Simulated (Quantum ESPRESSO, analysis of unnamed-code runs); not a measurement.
**Vibrations at H_i in GaP (F-43m) from displaced atoms (Quantum ESPRESSO)**

Aim: the highest vibrational modes at H_i in GaP (F-43m), charge 0, from forces under small displacements. Model: a cell of 54 host atoms with 1 H put in.

Calculated with Quantum ESPRESSO 7.5; Quantum ESPRESSO plane-wave DFT, PBE, GBRV 1.5 PBE potentials; relaxation and finite-displacement force constants of a defect supercell.

## (1) The starting structure

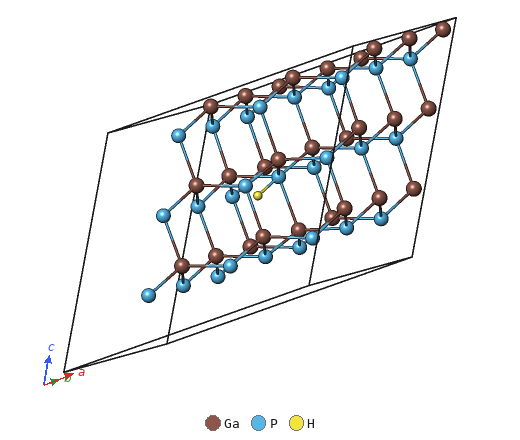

The starting structure, seen slightly off an axis (gallium brown, phosphorus blue, hydrogen yellow).

The cell holds 55 atoms: 27 Ga, 27 P and 1 H. Cell: a = 11.657 Å, b = 11.657 Å, c = 11.657 Å, α = 60.0°, β = 60.0°, γ = 60.0°. It derives from GaP. Nearest the centre at fractional (0.533, 0.533, 0.200): H55 at 0.15 Å, P26 at 1.44 Å, Ga45 at 2.20 Å, Ga33 at 2.27 Å, Ga49 at 2.46 Å, P30 at 2.83 Å, P20 at 2.84 Å, P8 at 2.84 Å.

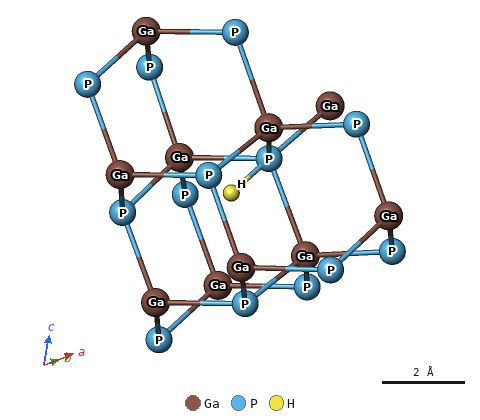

The atoms within 5 Å of the centre.

The host's cell was relaxed beforehand at this level; the supercell's shortest repeat is 11.7 Å, and it is sampled at the zone centre.

## (2) Relaxation

Harmonic modes want a structure without forces; the start is slightly displaced and has no symmetry.

The input, pw.in:

```
&CONTROL
  calculation = 'relax'
  prefix = 'pwscf'
  outdir = './tmp'
  pseudo_dir = './pseudo'
  tprnfor = .true.
  disk_io = 'low'
  nstep = 90
  forc_conv_thr = 0.00047
  etot_conv_thr = 0.0001
/
&SYSTEM
  ibrav = 0
  nat = 55
  ntyp = 3
  ecutwfc = 45
  ecutrho = 360
  nbnd = 333
  occupations = 'smearing'
  smearing = 'fd'
  degauss = 0.00073499
  nspin = 2
  starting_magnetization(1) = 0.0263
  starting_magnetization(2) = 0.1
  starting_magnetization(3) = 0.5
  tot_magnetization = 1
  nosym = .true.
/
&ELECTRONS
  conv_thr = 6d-08
  electron_maxstep = 100
  mixing_beta = 0.3
/
&IONS
  ion_dynamics = 'bfgs'
/
ATOMIC_SPECIES
Ga    69.7230 ga_pbe_v1.4.uspp.F.UPF
P     30.9738 p_pbe_v1.5.uspp.F.UPF
H      1.0080 h_pbe_v1.4.uspp.F.UPF
CELL_PARAMETERS angstrom
   0.0000000000    8.2425053631    8.2425053631
   8.2425053631    0.0000000000    8.2425053631
   8.2425053631    8.2425053631    0.0000000000
ATOMIC_POSITIONS angstrom
Ga     0.0000184523    0.0044811831   -0.0041120678
P      4.1078938040    4.1144326198    4.1063779832
Ga     2.7484039417    2.7676050164   -0.0073830978
P      6.8594473457    6.8761021000    4.1266059867
Ga     5.4965847891    5.4810465547   -0.0004387773
P      9.6266858048    9.5960930387    4.1143884451
Ga     2.7189834466   -0.0193430661    2.7198757621
P      6.8652281023    4.1022409843    6.8728234346
Ga     5.4973548417    2.7446978235    2.7097503920
P      9.6081758635    6.8680269550    6.8704541040
Ga     8.2195533266    5.4878372762    2.7328240015
P     12.3516254860    9.6321697363    6.8566414491
Ga     5.4945157498    0.0132658480    5.4862495689
P      9.6145807277    4.1229096437    9.6172129835
Ga     8.2241295257    2.7486438911    5.5153859267
P     12.3405508744    6.8816452096    9.6180465673
Ga    10.9803850949    5.5250098236    5.5064374711
P     15.0932704988    9.6173740004    9.6249066007
Ga    -0.0028317319    2.7577454417    2.7465040279
P      4.1312613950    6.8903323081    6.8586195355
Ga     2.7505488668    5.4880539617    2.7494108139
P      6.8509465513    9.6075667330    6.8658115296
Ga     5.5084850335    8.2596836932    2.7276488708
P      9.6043366214   12.3734615960    6.8388681725
Ga     2.7405542397    2.7460424838    5.5138588000
P      6.9204597618    6.8442134627    9.5886130649
Ga     5.4912506444    5.5178565164    5.4885832012
P      9.6117010511    9.6215450929    9.6144447002
Ga     8.2395460997    8.2257943559    5.4948307534
P     12.3571043263   12.3812499613    9.6260525845
Ga     5.4946414212    2.7575275030    8.2374073198
P      9.6320381523    6.8686734758   12.3725087799
Ga     8.1456883697    5.5210045791    8.1158900543
P     12.3332281104    9.6116891038   12.3502591305
Ga    10.9924679427    8.2761767125    8.2300295154
P     15.1019006785   12.3668391038   12.3711532440
Ga    -0.0026460910    5.4919146204    5.5055405197
P      4.1290512961    9.6007511194    9.6150685371
Ga     2.7480310904    8.2266880937    5.4989011619
P      6.8558851221   12.3783390452    9.6191474456
Ga     5.4963431727   10.9811417255    5.4932244280
P      9.5862900625   15.0942887203    9.6216988539
Ga     2.7155732821    5.5077027032    8.2163139159
P      6.8801055468    9.6035738014   12.3754429109
Ga     5.5048249160    8.1272427426    8.3361915193
P      9.6378818643   12.3627709710   12.3596493005
Ga     8.2401073586   10.9753798659    8.2589841645
P     12.3556146656   15.1104919761   12.3518585986
Ga     5.4480480929    5.3991741890   11.0842873493
P      9.6139449433    9.6307450812   15.1114597013
Ga     8.2320893102    8.2376050842   10.9816036850
P     12.3638774311   12.3581290420   15.1067610066
Ga    10.9693285305   10.9779044619   11.0148180140
P     15.1011913341   15.0954484255   15.1163197273
H      6.1421173102    5.9275200726    8.7684317968
K_POINTS gamma
```

On the command line:

```bash
$ OMP_NUM_THREADS=1 mpirun -n 4 pw.x -in pw.in > pw.out
```

Log:

```text
[shortened: banners, details of potentials and solvers, and blank lines are left out]
     gamma-point specific algorithms are used
     one sub-group per band group will be used
     scalapack distributed-memory algorithm (size of sub-group:  2*  2 procs)
     bravais-lattice index     =            0
     lattice parameter (alat)  =      22.0279  a.u.
     unit-cell volume          =    7557.9552 (a.u.)^3
     number of atoms/cell      =           55
     number of atomic types    =            3
     number of electrons       =       649.00 (up: 325.00, down: 324.00)
     number of Kohn-Sham states=          333
     kinetic-energy cutoff     =      45.0000  Ry
     charge density cutoff     =     360.0000  Ry
     scf convergence threshold =      6.0E-08
     mixing beta               =       0.3000
     number of iterations used =            8  plain     mixing
     energy convergence thresh.=      1.0E-04
     force convergence thresh. =      4.7E-04
     Exchange-correlation=  SLA  PW   PBX  PBC
                           (   1   4   3   4   0   0   0)
     nstep                     =           90
     crystal axes: (cart. coord. in units of alat)
               a(1) = (   0.000000   0.707107   0.707107 )
               a(2) = (   0.707107   0.000000   0.707107 )
               a(3) = (   0.707107   0.707107   0.000000 )
     PseudoPot. # 1 for Ga read from file:
     ga_pbe_v1.4.uspp.F.UPF
     Pseudo is Ultrasoft + core correction, Zval = 19.0
[...]
PseudoPot. # 2 for P  read from file:
     p_pbe_v1.5.uspp.F.UPF
     Pseudo is Ultrasoft + core correction, Zval =  5.0
[...]
PseudoPot. # 3 for H  read from file:
     h_pbe_v1.4.uspp.F.UPF
     Pseudo is Ultrasoft, Zval =  1.0
     atomic species   valence    mass     pseudopotential
     Ga               19.00    69.72300     Ga( 1.00)
     P                 5.00    30.97380     P ( 1.00)
     H                 1.00     1.00800     H ( 1.00)
     Starting magnetic structure
     atomic species   magnetization
     Ga              0.026
     P               0.100
     H               0.500
     No symmetry found
     site n.     atom                  positions (alat units)
         1        Ga     tau(   1) = (   0.0000016   0.0003844  -0.0003528  )
         2        P      tau(   2) = (   0.3524074   0.3529683   0.3522773  )
         3        Ga     tau(   3) = (   0.2357797   0.2374269  -0.0006334  )
         4        P      tau(   4) = (   0.5884572   0.5898860   0.3540126  )
[...]
number of k points=     1  Fermi-Dirac smearing, width (Ry)=  0.0007
                       cart. coord. in units 2pi/alat
        k(    1) = (   0.0000000   0.0000000   0.0000000), wk =   1.0000000
     Dense  grid:   435796 G-vectors     FFT dimensions: ( 135, 135, 135)
     Smooth grid:   154182 G-vectors     FFT dimensions: (  96,  96,  96)
     Generating pointlists ...
     new r_m :   0.0759 (alat units)  1.6728 (a.u.) for type    1
     new r_m :   0.0515 (alat units)  1.1347 (a.u.) for type    2
     new r_m :   0.0515 (alat units)  1.1347 (a.u.) for type    3
     starting charge     621.9956, renormalised to     649.0000
     Self-consistent Calculation
     iteration #  1     ecut=    45.00 Ry     beta= 0.30
     total energy              =  -11583.21137064 Ry
     estimated scf accuracy    <     186.54756993 Ry
     total magnetization       =     1.00 Bohr mag/cell
     absolute magnetization    =     5.12 Bohr mag/cell
     iteration #  2     ecut=    45.00 Ry     beta= 0.30
     total energy              =  -11634.71396664 Ry
     estimated scf accuracy    <       3.22034602 Ry
     total magnetization       =     1.00 Bohr mag/cell
[...]
c_bands:  3 eigenvalues not converged
     c_bands:  5 eigenvalues not converged
[...]
c_bands:  3 eigenvalues not converged
[...]
[... 238 further cycles ...]
[...]
iteration #  6     ecut=    45.00 Ry     beta= 0.30
     total energy              =  -11635.01752354 Ry
     estimated scf accuracy    <          1.6E-09 Ry
     total magnetization       =     1.00 Bohr mag/cell
     absolute magnetization    =     1.14 Bohr mag/cell
     iteration #  7     ecut=    45.00 Ry     beta= 0.30
     Magnetic moment per site  (integrated on atomic sphere of radius R)
     atom   1 (R=0.076)  charge= 16.4177  magn= -0.0001
     atom   2 (R=0.052)  charge=  0.6717  magn=  0.0011
     atom   3 (R=0.076)  charge= 16.4190  magn=  0.0002
     atom   4 (R=0.052)  charge=  0.6720  magn= -0.0000
[...]
End of self-consistent calculation
 ------ SPIN UP ------------
          k = 0.0000 0.0000 0.0000 ( 19259 PWs)   bands (ev):
   -86.6261 -86.6260 -86.6259 -86.6258 -86.6258 -86.6256 -86.6238 -86.6238
   -86.6235 -86.6133 -86.6133 -86.6124 -86.6101 -86.6100 -86.6098 -86.6078
   -86.6074 -86.6073 -86.6073 -86.6071 -86.6070 -86.6069 -86.6068 -86.6066
   -86.6062 -86.6060 -86.6060 -86.6059 -86.6050 -86.6048 -86.6040 -86.6039
[...]
------ SPIN DOWN ----------
          k = 0.0000 0.0000 0.0000 ( 19259 PWs)   bands (ev):
   -86.6261 -86.6260 -86.6259 -86.6258 -86.6258 -86.6256 -86.6238 -86.6238
   -86.6235 -86.6111 -86.6111 -86.6102 -86.6101 -86.6100 -86.6098 -86.6077
   -86.6074 -86.6073 -86.6072 -86.6069 -86.6068 -86.6067 -86.6065 -86.6063
   -86.6058 -86.6058 -86.6056 -86.6055 -86.6049 -86.6047 -86.6038 -86.6037
[...]
the spin up/dw Fermi energies are     8.6488    7.8978 ev
!    total energy              =  -11635.01752354 Ry
     estimated scf accuracy    <          3.3E-10 Ry
     smearing contrib. (-TS)   =       0.00000000 Ry
     internal energy E=F+TS    =  -11635.01752354 Ry
     The total energy is F=E-TS. E is the sum of the following terms:
     one-electron contribution =  -10769.49702237 Ry
     hartree contribution      =    5608.05034957 Ry
     xc contribution           =   -1472.45627329 Ry
     ewald contribution        =   -5001.11457745 Ry
     total magnetization       =     1.00 Bohr mag/cell
     absolute magnetization    =     1.14 Bohr mag/cell
     convergence has been achieved in   7 iterations
     Forces acting on atoms (cartesian axes, Ry/au):
     atom    1 type  1   force =     0.00015547    0.00000551    0.00018613
     atom    2 type  2   force =    -0.00014633   -0.00008158   -0.00026518
     atom    3 type  1   force =     0.00016156   -0.00006886   -0.00002344
     atom    4 type  2   force =     0.00019525    0.00033780   -0.00018850
[...]
Total force =     0.002166     Total SCF correction =     0.000107
     Energy error            =      1.1E-05 Ry
     Gradient error          =      6.1E-04 Ry/Bohr
     number of scf cycles    =  28
     number of bfgs steps    =  27
     energy             old  =  -11635.0175123084 Ry
     energy             new  =  -11635.0175235398 Ry
     CASE: energy            _new < energy            _old
     new trust radius        =       0.0029567007 bohr
     new conv_thr            =       0.0000000006 Ry
ATOMIC_POSITIONS (angstrom)
Ga               0.0149523026        0.0157989992        0.0144663365
P                4.1390782707        4.1391678449        4.1437050128
Ga               2.7538502878        2.7550384787        0.0045764313
P                6.8834419213        6.8818941893        4.1384032260
[...]
Generating pointlists ...
     Self-consistent Calculation
     iteration #  1     ecut=    45.00 Ry     beta= 0.30
     total energy              =  -11635.01752991 Ry
     estimated scf accuracy    <       0.00000261 Ry
     total magnetization       =     1.00 Bohr mag/cell
     absolute magnetization    =     1.14 Bohr mag/cell
     iteration #  2     ecut=    45.00 Ry     beta= 0.30
     total energy              =  -11635.01753010 Ry
     estimated scf accuracy    <       0.00000070 Ry
     total magnetization       =     1.00 Bohr mag/cell
[...]
iteration #  6     ecut=    45.00 Ry     beta= 0.30
     total energy              =  -11635.01753021 Ry
     estimated scf accuracy    <          6.5E-10 Ry
     total magnetization       =     1.00 Bohr mag/cell
     absolute magnetization    =     1.14 Bohr mag/cell
     iteration #  7     ecut=    45.00 Ry     beta= 0.30
     Magnetic moment per site  (integrated on atomic sphere of radius R)
     atom   1 (R=0.076)  charge= 16.4178  magn= -0.0001
     atom   2 (R=0.052)  charge=  0.6717  magn=  0.0011
     atom   3 (R=0.076)  charge= 16.4190  magn=  0.0002
     atom   4 (R=0.052)  charge=  0.6720  magn= -0.0000
[...]
End of self-consistent calculation
 ------ SPIN UP ------------
          k = 0.0000 0.0000 0.0000 ( 19259 PWs)   bands (ev):
   -86.6265 -86.6264 -86.6261 -86.6260 -86.6259 -86.6258 -86.6243 -86.6240
   -86.6237 -86.6136 -86.6130 -86.6126 -86.6103 -86.6103 -86.6102 -86.6080
   -86.6075 -86.6075 -86.6074 -86.6072 -86.6072 -86.6069 -86.6066 -86.6065
   -86.6063 -86.6061 -86.6060 -86.6059 -86.6049 -86.6048 -86.6040 -86.6038
[...]
------ SPIN DOWN ----------
          k = 0.0000 0.0000 0.0000 ( 19259 PWs)   bands (ev):
   -86.6265 -86.6264 -86.6261 -86.6260 -86.6259 -86.6258 -86.6243 -86.6240
   -86.6236 -86.6114 -86.6107 -86.6104 -86.6103 -86.6103 -86.6102 -86.6080
   -86.6075 -86.6075 -86.6074 -86.6071 -86.6071 -86.6066 -86.6062 -86.6061
   -86.6060 -86.6057 -86.6057 -86.6056 -86.6048 -86.6046 -86.6038 -86.6037
[...]
the spin up/dw Fermi energies are     8.6489    7.8979 ev
!    total energy              =  -11635.01753021 Ry
     estimated scf accuracy    <          1.5E-10 Ry
     smearing contrib. (-TS)   =       0.00000000 Ry
     internal energy E=F+TS    =  -11635.01753021 Ry
     The total energy is F=E-TS. E is the sum of the following terms:
     one-electron contribution =  -10769.51053175 Ry
     hartree contribution      =    5608.05685932 Ry
     xc contribution           =   -1472.45655251 Ry
     ewald contribution        =   -5001.10730527 Ry
     total magnetization       =     1.00 Bohr mag/cell
     absolute magnetization    =     1.14 Bohr mag/cell
     convergence has been achieved in   7 iterations
     Forces acting on atoms (cartesian axes, Ry/au):
     atom    1 type  1   force =     0.00012216   -0.00000942    0.00008926
     atom    2 type  2   force =    -0.00020813   -0.00012333   -0.00019963
     atom    3 type  1   force =     0.00016523   -0.00004803    0.00002949
     atom    4 type  2   force =     0.00005057    0.00020778   -0.00013643
[...]
Total force =     0.001736     Total SCF correction =     0.000083
     Energy error            =      6.7E-06 Ry
     Gradient error          =      3.8E-04 Ry/Bohr
     bfgs converged in  29 scf cycles and  28 bfgs steps
     (criteria: energy <  1.0E-04 Ry, force <  4.7E-04 Ry/Bohr)
     End of BFGS Geometry Optimization
     Final energy             =  -11635.0175302081 Ry
Begin final coordinates
ATOMIC_POSITIONS (angstrom)
Ga               0.0149523026        0.0157989992        0.0144663365
P                4.1390782707        4.1391678449        4.1437050128
Ga               2.7538502878        2.7550384787        0.0045764313
P                6.8834419213        6.8818941893        4.1384032260
[...]
End final coordinates
   JOB DONE.
```

The job ended after 1.6 h (4 MPI ranks of Arm Neoverse V1, shared host; peak memory 3 GiB).

The steps of the relaxation (22 of 29):

| step | energy less that of the first step (eV) |
| --- | --- |
| 0 | 0.0000 |
| 1 | -0.3176 |
| 3 | -0.7261 |
| 4 | -0.7709 |
| 5 | -0.8227 |
| 7 | -0.9169 |
| 8 | -0.9345 |
| 9 | -0.9537 |
| 11 | -0.9841 |
| 12 | -0.9970 |
| 13 | -1.0070 |
| 15 | -1.0222 |
| 16 | -1.0262 |
| 17 | -1.0291 |
| 19 | -1.0327 |
| 20 | -1.0341 |
| 21 | -1.0355 |
| 23 | -1.0374 |
| 24 | -1.0379 |
| 25 | -1.0382 |
| 27 | -1.0386 |
| 28 | -1.0387 |

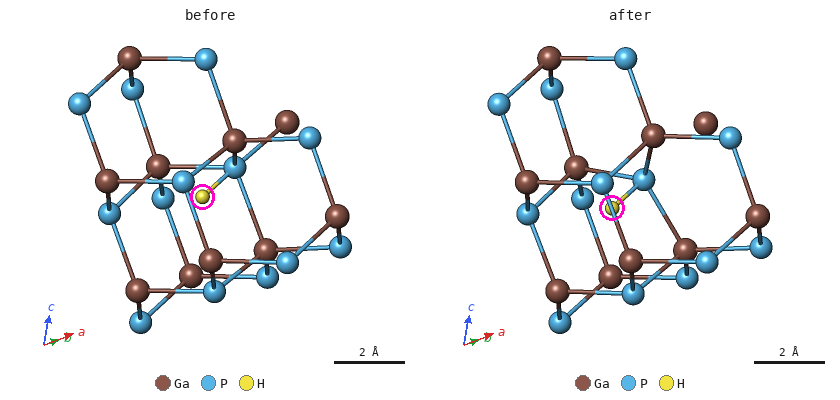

Before and after: the atoms that start within 5 Å of the centre. H55, which moves most, is ringed if it is among them. Bonds to atoms that aren't drawn are left out.

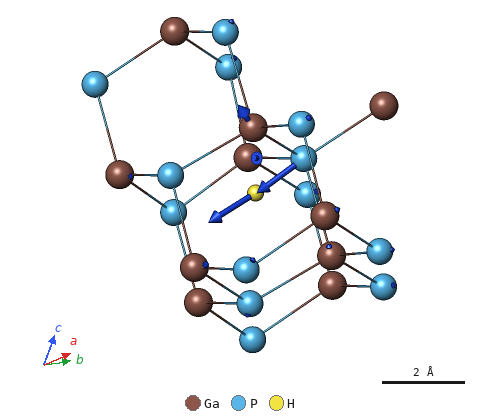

Displacements in the relaxation near the centre, exaggerated; the longest in the cell stands for 0.61 Å.

The atoms that moved most (Å):

| atom | dx | dy | dz | length |
| --- | --- | --- | --- | --- |
| H55 | -0.454 | -0.239 | -0.331 | 0.611 |
| P26 | -0.378 | -0.300 | -0.296 | 0.566 |
| Ga45 | -0.068 | 0.193 | -0.148 | 0.252 |
| Ga33 | 0.172 | -0.083 | 0.073 | 0.204 |
| Ga43 | 0.053 | 0.004 | 0.046 | 0.070 |
| Ga7 | 0.038 | 0.031 | 0.043 | 0.065 |
| Ga9 | 0.013 | 0.022 | 0.057 | 0.063 |
| P24 | 0.031 | 0.009 | 0.051 | 0.060 |

First to last step the energy falls by 1.039 eV; the largest move, 0.61 Å, is that of H55.

(Continued in part 2 of 2.)

[Logs are printed without paths, hosts, clocks, repeated set-up lines and the standing remarks that a program may print on its own settings, such as how far it seeks lower states.]

[Hosts, paths, dates, database ids (printed as entryN), source tags and the programs' standing remarks are cut or masked in the printed files.]
